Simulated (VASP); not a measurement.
# CaZn2Sb2: cell size against the level of theory, part 2 of 3

How close do the usual functionals, with and without dispersion, come to the cell of CaZn2Sb2? LASPH is on for some levels and off for others; the table marks which. The start is a cell from a database of measured crystal structures.

VASP 6.6.1, plane waves and PAW; the level of theory is named at each step.

Still holding for the runs below: The k-mesh is coarse for a metal.

So far. Step 2 (Relaxation with PBEsol): It ends with a largest force of 0.005 eV/Å and a pressure of -0.01 GPa. The volume lies -2.3 % from that of the database's start, which holds the thermal and zero-point expansion of its experiment. The conventional cell has a = 4.446 and c = 7.272 Å.

## (3) Relaxation with LDA

This step: LDA; plane waves and PAW (Ca_sv, Zn, Sb) (VASP 6.6.1).

LDA, the lowest rung, knows the local density alone.

INCAR

```
SYSTEM = CaZn2Sb2
PREC = Accurate
ENCUT = 520
EDIFF = 1E-06
NELM = 100
ISMEAR = -1
SIGMA = 0.05
LREAL = .FALSE.
ALGO = Normal
GGA = CA
NBANDS = 28
LORBIT = 11
LWAVE = .FALSE.
LCHARG = .FALSE.
KPAR = 2
IBRION = 2
NSW = 60
ISIF = 3
EDIFFG = -0.01
```

POSCAR

```
CaZn2Sb2
1.0
    4.4410000000      0.0000000000      0.0000000000
   -2.2205000000      3.8460188182      0.0000000000
    0.0000000000      0.0000000000      7.4640000000
Ca Zn Sb
1 2 2
Direct
    0.0000000000      0.0000000000      0.0000000000
    0.3333333333      0.6666666667      0.6307000000
    0.6666666667      0.3333333333      0.3693000000
    0.3333333333      0.6666666667      0.2571000000
    0.6666666667      0.3333333333      0.7429000000
```

KPOINTS

```
Automatic mesh
0
Gamma
5 5 3
0 0 0
```

PAW data sets: Ca_sv, Zn and Sb (PBE family, release 64).

Launch:

```
$ mpirun -np 2 vasp_std
```

What it wrote:

```text
[banner, memory and clock lines left out]
running    2 mpi-ranks, on    1 nodes
 distrk:  each k-point on    1 cores,    2 groups
 distr:  one band on    1 cores,    1 groups

 POSCAR found type information on POSCAR CaZnSb
 POSCAR found :  3 types and       5 ions
 [... a notice as in an earlier step ...]

 LDA part: xc-table for (Slater(with rela. corr.)+CA(PZ))
 , standard interpolation
 POSCAR, INCAR and KPOINTS ok, starting setup
 FFT: planning ... GRIDC
 FFT: planning ... GRID_SOFT
 FFT: planning ... GRID
 WAVECAR not read
 entering main loop
       N       E                     dE             d eps       ncg     rms          rms(c)
DAV:   1     0.297224646739E+03    0.29722E+03   -0.19867E+04   672   0.166E+03
DAV:   2     0.122807045574E+01   -0.29600E+03   -0.29013E+03   700   0.371E+02
DAV:   3    -0.179271261096E+02   -0.19155E+02   -0.18876E+02   828   0.103E+02
DAV:   4    -0.186913563704E+02   -0.76423E+00   -0.76011E+00  1128   0.148E+01
DAV:   5    -0.187049989344E+02   -0.13643E-01   -0.13626E-01   872   0.180E+00    0.628E+00
DAV:   6    -0.178583938662E+02    0.84661E+00   -0.45741E+00   856   0.356E+01    0.450E+00
DAV:   7    -0.178364744670E+02    0.21919E-01   -0.78341E-01   760   0.769E+00    0.239E+00
DAV:   8    -0.178265337491E+02    0.99407E-02   -0.38443E-02   992   0.165E+00    0.668E-01
DAV:   9    -0.178249676394E+02    0.15661E-02   -0.69992E-03   936   0.125E+00    0.821E-02
DAV:  10    -0.178248910844E+02    0.76555E-04   -0.11273E-03   880   0.322E-01    0.277E-02
DAV:  11    -0.178249118659E+02   -0.20781E-04   -0.18014E-04   792   0.681E-02    0.170E-02
DAV:  12    -0.178249092913E+02    0.25746E-05   -0.11965E-05   956   0.304E-02    0.842E-03
DAV:  13    -0.178249094438E+02   -0.15255E-06   -0.39270E-06   744   0.920E-03
   1 F= -.17824909E+02 E0= -.17823766E+02  d E =-.178249E+02
 curvature:   0.00 expect dE= 0.000E+00 dE for cont linesearch  0.000E+00
 trial: gam= 0.00000 g(F)=  0.228E-02 g(S)=  0.164E+00 ort = 0.000E+00 (trialstep = 0.100E+01)
 search vector abs. value=  0.166E+00
 bond charge predicted
       N       E                     dE             d eps       ncg     rms          rms(c)
DAV:   1    -0.200916089620E+02   -0.22667E+01   -0.34296E+01   824   0.718E+01    0.105E+01
DAV:   2    -0.182252360035E+02    0.18664E+01   -0.12243E+01   756   0.691E+01    0.375E+00
DAV:   3    -0.179693999518E+02    0.25584E+00   -0.97963E-01   828   0.135E+01    0.188E+00
DAV:   4    -0.178979606053E+02    0.71439E-01   -0.29201E-01  1024   0.284E+00    0.631E-01
DAV:   5    -0.178955620926E+02    0.23985E-02   -0.20086E-02   920   0.131E+00    0.471E-01
DAV:   6    -0.178942796678E+02    0.12824E-02   -0.60363E-03   856   0.784E-01    0.108E-01
DAV:   7    -0.178943321346E+02   -0.52467E-04   -0.12372E-03   888   0.244E-01    0.356E-02
DAV:   8    -0.178943390206E+02   -0.68860E-05   -0.97943E-05   884   0.906E-02    0.182E-02
DAV:   9    -0.178943386645E+02    0.35615E-06   -0.33424E-05   864   0.545E-02    0.616E-03
DAV:  10    -0.178943384828E+02    0.18165E-06   -0.22454E-06   656   0.111E-02
   2 F= -.17894338E+02 E0= -.17892034E+02  d E =-.694290E-01
[... from here on, the cycles between the ionic steps are left out ...]
   3 F= -.17897095E+02 E0= -.17895045E+02  d E =-.721860E-01
   4 F= -.17900539E+02 E0= -.17898825E+02  d E =-.344341E-02
   5 F= -.17903214E+02 E0= -.17901991E+02  d E =-.611835E-02
   6 F= -.17904461E+02 E0= -.17903140E+02  d E =-.124762E-02
   7 F= -.17904643E+02 E0= -.17903268E+02  d E =-.142958E-02
   8 F= -.17904906E+02 E0= -.17903450E+02  d E =-.262430E-03
   9 F= -.17904906E+02 E0= -.17903445E+02  d E =-.262850E-03
  10 F= -.17905158E+02 E0= -.17903752E+02  d E =-.251973E-03
 trial-energy change:   -0.000252  1 .order   -0.000248   -0.000303   -0.000193
 step:   3.4669(harm=  3.4669)  dis= 0.01052  next Energy=   -17.905325 (dE=-0.419E-03)
 bond charge predicted
       N       E                     dE             d eps       ncg     rms          rms(c)
DAV:   1    -0.179060424821E+02   -0.88434E-03   -0.46982E-01   696   0.410E+00    0.190E-01
DAV:   2    -0.179055389275E+02    0.50355E-03   -0.34499E-03   856   0.835E-01    0.885E-02
DAV:   3    -0.179053915000E+02    0.14743E-03   -0.23935E-04   844   0.135E-01    0.407E-02
DAV:   4    -0.179053572912E+02    0.34209E-04   -0.10023E-04  1044   0.702E-02    0.116E-02
DAV:   5    -0.179053574959E+02   -0.20467E-06   -0.15600E-05   844   0.378E-02    0.679E-03
DAV:   6    -0.179053573342E+02    0.16169E-06   -0.15194E-06   612   0.131E-02
  11 F= -.17905357E+02 E0= -.17904041E+02  d E =-.451098E-03
 curvature:  -3.61 expect dE=-0.699E-04 dE for cont linesearch -0.454E-05
 trial: gam=-0.13464 g(F)=  0.139E-05 g(S)=  0.180E-04 ort = 0.252E-04 (trialstep = 0.170E+01)
 search vector abs. value=  0.217E-04
 reached required accuracy - stopping structural energy minimisation
```

The job ended after 88 s (2 MPI ranks of AMD EPYC 9R45, shared host; peak memory 0.45 GiB; 2.9 min of CPU time).

From OUTCAR (step 3):

```text
The static configuration has the point symmetry D_3d.

 Found     12 irreducible k-points:

   NELECT =      44.0000    total number of electrons

 E-fermi :   4.8737

 k-point     1 :       0.0000    0.0000    0.0000
  band No.  band energies     occupation
    ...
     16      -2.6253      2.00000
     17      -0.5140      2.00000
     18       3.4073      2.00000
     19       3.4073      2.00000
     20       4.6669      1.96850
     21       5.0495      0.05773
     22       5.0495      0.05773
     23       5.1889      0.00365
     24       6.4330      0.00000
     25       6.6435      0.00000
    ...

 k-point     2 :       0.2000   -0.0000    0.0000
  band No.  band energies     occupation
    ...
     18       1.3005      2.00000
     19       2.7318      2.00000
     20       2.9978      2.00000
     21       4.2224      2.00000
     22       4.3022      1.99998
     23       5.7537      0.00000
     24       6.7436      0.00000
     25       7.1066      0.00000
     26       7.5259      0.00000
     27       7.6411      0.00000
    ...

  Total        0.0220410      0.0220410      0.0298391     -0.0000000     -0.0000000      0.0000000
  in kB        0.2943729      0.2943729      0.3985231     -0.0000000     -0.0000000      0.0000000
  external PRESSURE =       0.3290896 kB  Pullay stress =       0.0000000 kB

  energy-cutoff  :      520.00
  volume of cell :      119.96
      direct lattice vectors                 reciprocal lattice vectors
     4.394882605  0.000000000  0.000000000     0.227537363  0.131368758  0.000000000
    -2.197441302  3.806079982  0.000000000    -0.000000000  0.262737516  0.000000000
     0.000000000 -0.000000000  7.171635231    -0.000000000 -0.000000000  0.139438213

 POSITION                                       TOTAL-FORCE (eV/Angst)
 -----------------------------------------------------------------------------------
      0.00000      0.00000      0.00000        -0.000000     -0.000000      0.000000
     -0.00000      2.53739      4.55564        -0.000000     -0.000000      0.003442
      2.19744      1.26869      2.61600        -0.000000      0.000000     -0.003442
     -0.00000      2.53739      1.83317        -0.000000      0.000000     -0.001589
      2.19744      1.26869      5.33847         0.000000     -0.000000      0.001589
 -----------------------------------------------------------------------------------
    total drift:                                0.000000      0.000000     -0.000000

  FREE ENERGIE OF THE ION-ELECTRON SYSTEM (eV)
  ---------------------------------------------------
  free  energy   TOTEN  =       -17.9053573342 eV

  energy  without entropy=      -17.9027244978  energy(sigma->0) =      -17.90404092

 total charge
# of ion       s       p       d       tot
------------------------------------------
    1        2.035   5.834   0.298   8.167
    2        0.589   0.445   9.754  10.788
    3        0.589   0.445   9.754  10.788
    4        1.128   1.427   0.022   2.576
    5        1.128   1.427   0.022   2.576
--------------------------------------------------
tot          5.468   9.577  19.850  34.896

[... 8 parts as in an earlier step ...]

[... 5 further parts left out ...]
```

CONTCAR:

```
CaZn2Sb2
   1.00000000000000
     4.3948826045369263    0.0000000000000000    0.0000000000000000
    -2.1974413022684631    3.8060799821728191    0.0000000000000000
     0.0000000000000000   -0.0000000000000000    7.1716352312433314
  Ca              Zn              Sb
     1     2     2
Direct
     0.0000000000000000    0.0000000000000000    0.0000000000000000
     0.3333333332999970    0.6666666667000030    0.6352299533180046
     0.6666666667000030    0.3333333332999970    0.3647700466819954
     0.3333333332999970    0.6666666667000030    0.2556138048643237
     0.6666666667000030    0.3333333332999970    0.7443861951356762
```

The PAW data sets were made with PBE, though LDA sets exist; this is a small mismatch.

Step by step:

```csv
step,energy less that of the first step (eV),largest force (eV/Å),pressure (GPa),volume (Å³)
1,0.0000,0.1531,-2.93,127.49
2,-0.0694,0.1650,0.71,119.07
3,-0.0722,0.1069,0.06,120.37
4,-0.0756,0.0888,0.03,120.30
5,-0.0783,0.0845,0.00,120.17
6,-0.0796,0.0487,-0.08,120.15
7,-0.0797,0.0330,-0.09,120.14
8,-0.0800,0.0217,0.08,119.78
9,-0.0800,0.0210,0.10,119.76
10,-0.0802,0.0144,0.05,119.83
11,-0.0804,0.0034,0.03,119.96
```

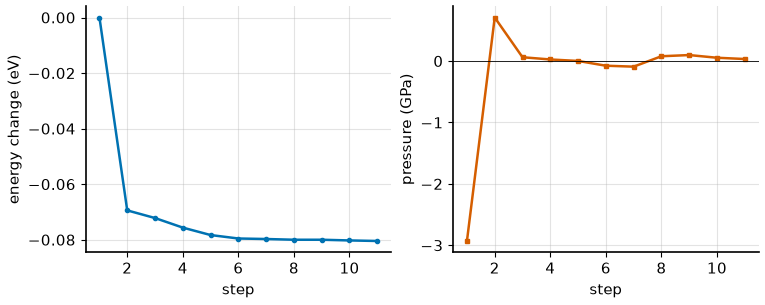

Energy and pressure along the relaxation.

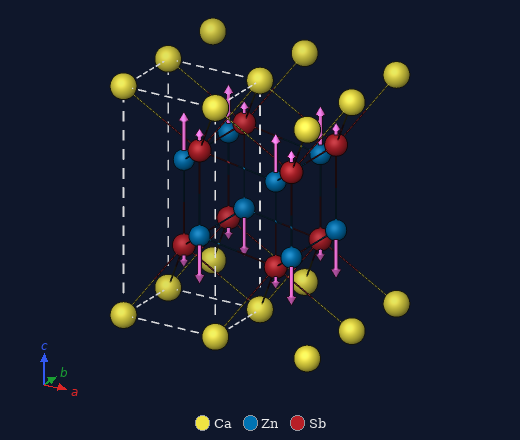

Displacements in the relaxation, exaggerated, measured against the changing cell; the longest in the cell stands for 0.03 Å. Bonds to atoms that aren't drawn are left out. 2×2×1 cells are drawn. Some periodic images of atoms are drawn too.

```csv
"conventional cell, symmetrised",before,after,change
a (Å),4.441,4.395,-1.0 %
b (Å),4.441,4.395,-1.0 %
c (Å),7.464,7.172,-3.9 %
volume (Å³/atom),25.50,23.99,-5.9 %
```

The atoms that moved most (Å, as changes of fractional coordinates times the final cell):

| atom | dx | dy | dz | length |
| --- | --- | --- | --- | --- |
| Zn2 | 0.000 | 0.000 | 0.032 | 0.032 |
| Zn3 | 0.000 | 0.000 | -0.032 | 0.032 |
| Sb4 | 0.000 | 0.000 | -0.011 | 0.011 |
| Sb5 | 0.000 | 0.000 | 0.011 | 0.011 |

The relaxed structure:

```xyz
5
Lattice="4.3949 0.0000 0.0000 -2.1974 3.8061 0.0000 0.0000 0.0000 7.1716" Properties=species:S:1:pos:R:3 pbc="T T T"
Ca    0.0000    0.0000    0.0000
Zn    0.0000    2.5374    4.5556
Zn    2.1974    1.2687    2.6160
Sb    0.0000    2.5374    1.8332
Sb    2.1974    1.2687    5.3385
```

This step gave:

```
free energy (TOTEN)             : -17.91 eV
energy at zero smearing         : -17.90 eV
Fermi energy                    : 4.874 eV
pressure                        : 0.03291 GPa
SCF cycles over all ionic steps : 74
```

It ends at 23.99 Å³/atom, -5.9 % from the start, with 0.03 GPa left. The conventional cell has a = 4.395 and c = 7.172 Å.

## (4) Relaxation with PBE

This step: PBE; plane waves and PAW (Ca_sv, Zn, Sb) (VASP 6.6.1).

PBE, the usual starting point, adds the gradient of the density.

INCAR, as its differences from that of step 3:

```diff
@@ -9,3 +9,3 @@
 ALGO = Normal
-GGA = CA
+GGA = PE
 NBANDS = 28
```

POSCAR is that of step 3.

KPOINTS is that of step 3.

Launch:

```
$ mpirun -np 2 vasp_std
```

What it wrote:

```text
[banner, memory and clock lines left out]
running    2 mpi-ranks, on    1 nodes
[...]
LDA part: xc-table for (Slater+PW92), standard interpolation
 POSCAR, INCAR and KPOINTS ok, starting setup
[...]
entering main loop
       N       E                     dE             d eps       ncg     rms          rms(c)
DAV:   1     0.299363611098E+03    0.29936E+03   -0.19918E+04   672   0.166E+03
DAV:   2     0.443954153820E+01   -0.29492E+03   -0.28914E+03   700   0.372E+02
DAV:   3    -0.145417197406E+02   -0.18981E+02   -0.18706E+02   828   0.102E+02
DAV:   4    -0.153094205862E+02   -0.76770E+00   -0.76392E+00  1136   0.147E+01
[...]
DAV:  12    -0.145982004381E+02    0.81449E-05   -0.21168E-05   876   0.298E-02    0.143E-02
DAV:  13    -0.145982035009E+02   -0.30628E-05   -0.28719E-05   788   0.275E-02    0.470E-03
DAV:  14    -0.145982041155E+02   -0.61458E-06   -0.27433E-06   760   0.104E-02
   1 F= -.14598204E+02 E0= -.14596324E+02  d E =-.145982E+02
[... from here on, the cycles between the ionic steps are left out ...]
   2 F= -.14620516E+02 E0= -.14619602E+02  d E =-.223119E-01
   3 F= -.14620607E+02 E0= -.14619650E+02  d E =-.224026E-01
   4 F= -.14622640E+02 E0= -.14621915E+02  d E =-.203314E-02
   5 F= -.14623300E+02 E0= -.14622746E+02  d E =-.269285E-02
   6 F= -.14623301E+02 E0= -.14622739E+02  d E =-.269454E-02
   7 F= -.14623763E+02 E0= -.14623199E+02  d E =-.462101E-03
   8 F= -.14624216E+02 E0= -.14623647E+02  d E =-.914228E-03
   9 F= -.14624486E+02 E0= -.14623906E+02  d E =-.118504E-02
  10 F= -.14624584E+02 E0= -.14624045E+02  d E =-.974139E-04
  11 F= -.14624632E+02 E0= -.14624078E+02  d E =-.146046E-03
  12 F= -.14624630E+02 E0= -.14624081E+02  d E =-.143577E-03
  13 F= -.14624632E+02 E0= -.14624081E+02  d E =-.146151E-03
  14 F= -.14624741E+02 E0= -.14624203E+02  d E =-.108429E-03
  15 F= -.14624773E+02 E0= -.14624242E+02  d E =-.140121E-03
[...]
reached required accuracy - stopping structural energy minimisation
```

Run time: 2 min. Hardware: 2 MPI ranks; peak memory 0.54 GiB; 4 min of CPU time.

Parts of OUTCAR (step 4):

```text
  Total       -0.0145201     -0.0145201      0.0084168     -0.0000000      0.0000000     -0.0000000
  in kB       -0.1773607     -0.1773607      0.1028100     -0.0000000      0.0000000     -0.0000000
  external PRESSURE =      -0.0839704 kB  Pullay stress =       0.0000000 kB

 POSITION                                       TOTAL-FORCE (eV/Angst)
 -----------------------------------------------------------------------------------
      0.00000      0.00000      0.00000        -0.000000     -0.000000      0.000000
     -0.00000      2.61075      4.69915         0.000000      0.000000      0.001523
      2.26098      1.30538      2.70780        -0.000000     -0.000000     -0.001523
     -0.00000      2.61075      1.90292         0.000000      0.000000      0.006004
      2.26098      1.30538      5.50403        -0.000000     -0.000000     -0.006004
 -----------------------------------------------------------------------------------
    total drift:                                0.000000     -0.000000      0.000000

  FREE ENERGIE OF THE ION-ELECTRON SYSTEM (eV)
  ---------------------------------------------------
  free  energy   TOTEN  =       -14.6247726090 eV

  energy  without entropy=      -14.6237123137  energy(sigma->0) =      -14.62424246

[... 2 parts as in an earlier step ...]

[... 2 further parts left out ...]
[key lines of the parts left out:]
E-fermi :   4.3435
```

The steps of the relaxation:

```
step  energy less that of the first step (eV)  largest force (eV/Å)  pressure (GPa)  volume (Å³)
   1                                   0.0000                0.0598            1.49       127.49
   2                                  -0.0223                0.0402           -0.22       131.91
   3                                  -0.0224                0.0355           -0.14       131.67
   4                                  -0.0244                0.0469           -0.08       131.51
   5                                  -0.0251                0.0630           -0.03       131.35
   6                                  -0.0251                0.0617           -0.02       131.36
   7                                  -0.0256                0.0512            0.02       131.25
   8                                  -0.0260                0.0365            0.07       131.10
   9                                  -0.0263                0.0206            0.12       130.79
  10                                  -0.0264                0.0330           -0.07       131.30
  11                                  -0.0264                0.0284            0.03       131.11
  12                                  -0.0264                0.0298           -0.04       131.17
  13                                  -0.0264                0.0291           -0.01       131.14
  14                                  -0.0265                0.0143            0.00       131.16
  15                                  -0.0266                0.0060           -0.01       131.17
```

```csv
"conventional cell, symmetrised",before,after,change
a (Å),4.441,4.522,+1.8 %
b (Å),4.441,4.522,+1.8 %
c (Å),7.464,7.407,-0.8 %
volume (Å³/atom),25.50,26.23,+2.9 %
```

The atoms that moved most (Å, as changes of fractional coordinates times the final cell):

```csv
atom,dx,dy,dz,length
Zn2,0.000,0.000,0.028,0.028
Zn3,0.000,0.000,-0.028,0.028
```

Final coordinates:

```xyz
5
Lattice="4.5220 0.0000 0.0000 -2.2610 3.9161 0.0000 0.0000 0.0000 7.4070" Properties=species:S:1:pos:R:3 pbc="T T T"
Ca    0.0000    0.0000    0.0000
Zn    0.0000    2.6108    4.6992
Zn    2.2610    1.3054    2.7078
Sb    0.0000    2.6108    1.9029
Sb    2.2610    1.3054    5.5040
```

It ends at 26.23 Å³/atom, +2.9 % from the start, with -0.01 GPa left. The conventional cell has a = 4.522 and c = 7.407 Å.

[end of part 2 of 3]

[Lines on the potential files, build, host, timing and source positions are cut from VASP's logs without a mark.]

[Logs are printed without paths, hosts, clocks, repeated set-up lines and the standing remarks that a program may print on its own settings, such as how far it seeks lower states.]

[Hosts, paths, dates, database ids (printed as entryN), source tags and the programs' standing remarks are cut or masked in the printed files.]

[A measured line is paired with the nearest computed mode of its activity, which favours agreement.]

[In band tables of VASP the shares of atoms and orbitals are scaled to a sum of 1 inside the atoms' spheres.]
